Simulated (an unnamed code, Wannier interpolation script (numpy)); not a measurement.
# Strain and the Hall conductivities of ZrIr, part 2 of 2

Aim: follow the Hall conductivities of ZrIr as the cell is strained.

unnamed code; LDA, plane waves, spinors with spin–orbit coupling; Wannier interpolation.

So far, spin Hall conductivity: step 4 (Berry-phase sums) 601; step 7 (interpolation on dense meshes) 589.

### Step 8. Self-consistent run, the unnamed code

Level of this step: LDA plane-wave DFT on spinors with spin-orbit coupling, PAW potentials (unnamed code).

The cell is changed (axial strain +0.040, counted from the unstrained cell), and the chain is run anew.

The cell differs from the one that the last finished run ended in (c 3.250 → 3.451 Å; other edges change by under 0.2 %).

Contents of input.yaml:

```yaml
crystal:
  lattice:
    - [3.25356668, 0.0, 0.0]
    - [0.0, 3.25356668, 0.0]
    - [0.0, 0.0, 3.45072]
  atoms:
    - { symbol: Zr, position: [0.5, 0.5, 0.5] }
    - { symbol: Ir, position: [0.0, 0.0, 0.0] }
kpoints:
  mp_grid: { grid: [7, 7, 6] }
  band_path:
    path:
      - [0.0, 0.0, 0.0]
      - [0.0, 0.5, 0.0]
      - [0.5, 0.5, 0.0]
      - [0.0, 0.0, 0.0]
      - [0.0, 0.0, 0.5]
      - [0.0, 0.5, 0.5]
    npoints: 15
scf:
  occupations: { method: fermi_dirac, width: 0.05 }
  n_extra_bands: 25
  max_iter: 120
hamiltonian:
  xc: lda
magnetization:
  noncollinear: true
  spin_orbit: true
output:
  write_bands: true
  eigenvalues: true
checkpoint:
  write: ck
```

On the command line:

```console
> dft run input.yaml --threads 2 --pin off --max-ram 5120MiB --backend cpu --events-out ev --progress --plain --runs-dir out
```

Numbers of over 12 decimals in the logs are rounded to 6 here.

What it wrote:

```text
[...]
Crystal: 2 atoms, lattice volume = 36.528 Å³
Basis set: ecut = 420 eV, 723 PW (Γ)
Bands: 54, of which v1, the nominal top of the filled ones, is band 29 counted from 1 (28 counted from 0)
Symmetry: 16 space group operations + 16 with time reversal
[...]
k-points: 40 of 294
Projection manifold: j_resolved (fully-relativistic pseudo-atomic orbitals)
[...]
k-point 0: bands = [... 25 lower, 16.2242, 16.8483, 16.8483, 19.7163, 19.7163, 20.3997, 20.3997, 22.9328, ... 21 higher]
  k-point 1: bands = [... 25 lower, 16.2747, 16.9377, 16.9377, 19.1777, 19.1777, 20.3251, 20.3251, 21.5633, ... 21 higher]
  k-point 2: bands = [... 25 lower, 16.4161, 17.1683, 17.1683, 18.0404, 18.0404, 19.2076, 19.2076, 20.1241, ... 21 higher]
  k-point 39: bands = [... 25 lower, 16.3394, 16.5574, 16.5574, 17.9641, 17.9641, 18.5367, 18.5367, 22.1637, ... 21 higher]
[key lines of the parts left out:]
SCF converged after 7 iterations
Magnetization: |M| = 0.0000 μB,  M = (+0.0000, +0.0000, +0.0000) μB
Free energy (F): -15773.738737 eV
Fermi energy:    18.802022 eV
```

Elapsed: 26 s, on 2 threads of Arm Neoverse N1, shared host; peak memory 0.5 GiB; 52 s of CPU time.

This step gave:

```
Fermi energy : 18.80 eV
```

The run, held to time reversal, converged; its Fermi energy lies at 18.80 eV on this program's zero.

### Step 9. The Wannier set

The Wannier step is made anew for this run.

Trial orbitals: Zr 5s, Zr 5p, Zr 4d, Ir 6s, Ir 6p and Ir 5d (36 spinor functions). The windows are counted from the Fermi energy of the run before: outer to 35.9 eV above it, frozen to 3.0 eV.

input.yaml, the sections that differ from step 8:

```yaml
kpoints:
  mp_grid: { grid: [7, 7, 6] }
checkpoint:
  read: ck
output:
  wannier:
    kmesh: [4, 4, 4]
    projections:
      - { species: Zr, l: s, shell: 5 }
      - { species: Zr, l: p, shell: 5 }
      - { species: Zr, l: d, shell: 4 }
      - { species: Ir, l: s, shell: 6 }
      - { species: Ir, l: p, shell: 6 }
      - { species: Ir, l: d, shell: 5 }
    seedname: w
    disentanglement: { window: [10.46, 54.67], frozen_window: [10.46, 21.8] }
# crystal, scf, hamiltonian, magnetization: as in step 8
```

What it wrote:

```text
[...]
Crystal: 2 atoms, lattice volume = 36.528 Å³
Basis set: ecut = 420 eV, 723 PW (Γ)
Bands: 54, of which v1, the nominal top of the filled ones, is band 29 counted from 1 (28 counted from 0)
Symmetry: 16 space group operations + 16 with time reversal
[...]
k-points: 40 of 294
Projection manifold: j_resolved (fully-relativistic pseudo-atomic orbitals)
[...]
k-point 0: bands = [... 25 lower, 16.2243, 16.8484, 16.8484, 19.7163, 19.7163, 20.3998, 20.3998, 22.9328, ... 21 higher]
  k-point 1: bands = [... 25 lower, 16.2747, 16.9378, 16.9378, 19.1777, 19.1777, 20.3251, 20.3251, 21.5633, ... 21 higher]
  k-point 2: bands = [... 25 lower, 16.4162, 17.1684, 17.1684, 18.0404, 18.0404, 19.2076, 19.2076, 20.1242, ... 21 higher]
  k-point 39: bands = [... 25 lower, 16.3395, 16.5573, 16.5573, 17.9641, 17.9641, 18.5368, 18.5368, 22.1637, ... 21 higher]
[key lines of the parts left out:]
SCF converged after 3 iterations
Magnetization: |M| = 0.0000 μB,  M = (+0.0000, +0.0000, +0.0000) μB
Free energy (F): -15773.738737 eV
Fermi energy:    18.802067 eV
```

The job ended after 78 s (2 threads; peak memory 0.71 GiB).

The run warns that some states missed the solver's threshold; the test on the path below shows whether that reached the model.

The run wrote the overlaps, projections and energies for the next step.

### Step 10. Interpolation on dense meshes

The script again builds its own model from the overlaps and sums it.

Contents of berry.in:

```
seed = w
model = projections
fermi_energy = 18.80202
temperature = 300
threads = 2
electrons = 13
meshes = 16 16 16  36 36 36  56 56 56
reduce_mesh = true
outer_window = 10.46 54.20
frozen_window = 10.46 21.80
subspace_iterations = 15
spread_steps = 150
start = atomic
broadening = 0.2
bands_file = bands.tsv
path = 0 0 0  0 0.5 0  0.5 0.5 0  0 0 0  0 0 0.5  0 0.5 0.5
check_window = 1.5
```

On the command line:

```console
> python berry.py berry.in
```

What it wrote:

```text
Wannier interpolation of Berry-phase quantities

 bands 90, functions 36, k-points 64 (4 4 4), neighbours 6
 states in the outer window: 62 to 72; frozen: 16 to 22
 subspace: Omega_I = 34.3924 A^2 after 15 iterations; least singular value of the projections 5.83e-02; spread descent 130 steps; share on the trial orbitals 0.9855
 total spread 41.3236 A^2
   n      centre (A)                     spread (A^2)
   1    0.7447    1.6268    1.7254     1.3286
   2    2.5091    1.6266    1.7254     1.3287
   3    1.6268    1.6268    2.6504     1.3119
   4    1.6268    1.6268    0.8003     1.3119
   5    2.5090    1.6268    1.7254     1.3287
   6    0.7445    1.6268    1.7254     1.3286
[...]
sums are averaged over 32 operations of the point group (16 with time reversal)
 Fermi level of the model for 13 electrons at 300 K: 18.7077 eV (-94 meV from the typed one)

 bands on the path within 1.5 eV of the Fermi level: miss against the run's own, r.m.s. 38.9 meV, largest 206 meV (854 levels)
 model ready after 31 s

 anomalous Hall conductivity at the Fermi level (S/cm)
   mesh            T = 0: yz          zx          xy    |  T: yz          zx          xy       seconds   points summed
   16   16   16          0.0         0.0         0.0  |         0.0         0.0         0.0      11.8      4096
   36   36   36          0.0         0.0         0.0  |         0.0         0.0         0.0      13.9      4800
   56   56   56          0.0         0.0         0.0  |         0.0         0.0         0.0      52.5     18432
 mesh 16 16 16: spin Hall z:xy x:yz y:zx     798.6     594.7     682.5; orbital    2042.8    2357.7    2390.0; Nernst   0.000   0.000   0.000
 mesh 36 36 36: spin Hall z:xy x:yz y:zx     841.5     606.8     703.6; orbital    2024.6    2373.6    2374.2; Nernst   0.000   0.000   0.000
 mesh 56 56 56: spin Hall z:xy x:yz y:zx     833.5     603.5     698.1; orbital    2008.1    2380.6    2405.0; Nernst   0.000   0.000   0.000
 largest part removed by the averaging on the shifted mesh 16 16 16 (noise of model and mesh): ahc 3, shc 64, ohc 255

 at the Fermi level, T = 300 K: states below 13.003, density of states 2.049 /eV a cell
[...]
plasma energies xx yy zz (eV):    6.037    6.037    6.775
[...]
spin Hall conductivity ((hbar/e) S/cm); rows current, columns field
   x         0.0        0.0        0.0
             0.0        0.0      603.5
             0.0     -698.1        0.0
   y         0.0        0.0     -603.5
             0.0        0.0        0.0
           698.1        0.0        0.0
   z         0.0      833.5        0.0
          -833.5        0.0        0.0
             0.0        0.0        0.0
 orbital (atom-centred) Hall conductivity ((hbar/e) S/cm); rows current, columns field
   x         0.0        0.0        0.0
             0.0        0.0     2380.6
             0.0    -2405.0        0.0
   y         0.0        0.0    -2380.6
             0.0        0.0        0.0
          2405.0        0.0        0.0
   z         0.0     2008.1        0.0
         -2008.1        0.0        0.0
             0.0        0.0        0.0
[...]
done after 109 s
```

It took 1.8 min on 2 threads; peak memory 0.45 GiB; 3.3 min of CPU time.

Counting electrons on the dense mesh moves the Fermi energy by -94 meV from the typed one; the mesh and smearing of the self-consistent run and the miss of the model all enter. All sums of the script use the moved value.

The model follows the run's bands within 1.5 eV of the Fermi energy to 39 meV r.m.s. and 206 meV at worst, inside the 50 and 400 meV that were set as limits.

On the meshes from coarse to fine the spin Hall component z:xy at 300 K reads 799, 842 and 834 (hbar/e) S/cm. The last step changes it by under 1 %, so at the Fermi energy the sum has settled for this model.

### Step 11. Trends

| run | spin Hall conductivity ((hbar/e) S/cm) | miss along the path near the Fermi energy, r.m.s. (eV) | core-minutes |
| --- | --- | --- | --- |
| unstrained | 601 | 0.0190 | 4.7 |
| volume strain -0.060 | 589 | 0.0225 | 4.7 |
| axial strain +0.040 | 834 | 0.0389 | 7.1 |

The runs together, line z:xy. Table of spin Hall conductivity, z:xy by shift of the Fermi energy, zero at the neutral filling; values in (hbar/e) S/cm:

| shift of the Fermi energy (eV) | unstrained | volume strain -0.060 | axial strain +0.040 |
| --- | --- | --- | --- |
| -1.50 | 329 | 311 | 318 |
| -1.25 | 310 | 312 | 274 |
| -1.00 | 343 | 386 | 299 |
| -0.75 | 546 | 712 | 464 |
| -0.50 | 1238 | 1244 | 704 |
| -0.25 | 824 | 811 | 1119 |
| 0.00 | 601 | 589 | 833 |
| 0.25 | 546 | 544 | 745 |
| 0.50 | 512 | 534 | 643 |
| 0.75 | 369 | 494 | 478 |
| 1.00 | 508 | 429 | 450 |
| 1.25 | 921 | 710 | 725 |
| 1.50 | 439 | 669 | 842 |

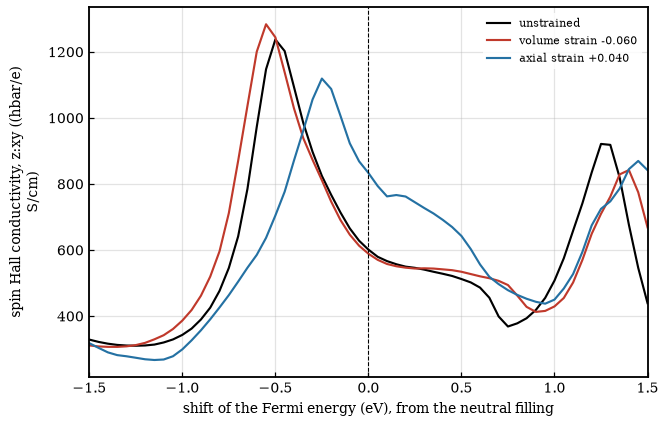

Spin Hall conductivity, z:xy, plotted against shift of the Fermi energy.

The three components z:xy, x:yz and y:zx, in (ħ/e) S/cm:

| run | z:xy | x:yz | y:zx |
| --- | --- | --- | --- |
| unstrained | 601 | 601 | 601 |
| volume strain -0.060 | 589 | 589 | 589 |
| axial strain +0.040 | 834 | 604 | 698 |

### Step 12. What came out

| Property | Result |
| --- | --- |
| spin Hall conductivity z:xy, unstrained | 601 (hbar/e) S/cm |
| spin Hall conductivity z:xy, volume strain -0.060 | 589 (hbar/e) S/cm |
| spin Hall conductivity z:xy, axial strain +0.040 | 834 (hbar/e) S/cm |

What this shows: The component that moves most, z:xy, spans 589 to 834 (ħ/e) S/cm over the 3 runs whose values stand. Atoms moved with the cell and were not relaxed. The key l_leaves_out is set in some of the runs alone, so the orbital Hall values in their logs rest on different operators. Axial strain changes the main axis by the stated share at fixed volume. Only the intrinsic part is computed; wherever there are carriers, scattering adds side-jump and skew parts of either sign.

[Logs and program files are shortened in this print: banners, set-up blocks, solver, clock and traceback lines can be left out without a mark of their own.]

[Logs are printed without paths, hosts, clocks, repeated set-up lines and the standing remarks that a program may print on its own settings, such as how far it seeks lower states.]

[Hosts, paths, dates, database ids (printed as entryN), source tags and the programs' standing remarks are cut or masked in the printed files.]

[Where a cell is said to come from a database of computed structures, the database is the Materials Project.]

[Lattice constants of own cells that a recipe calls measured were typed without a cited source.]
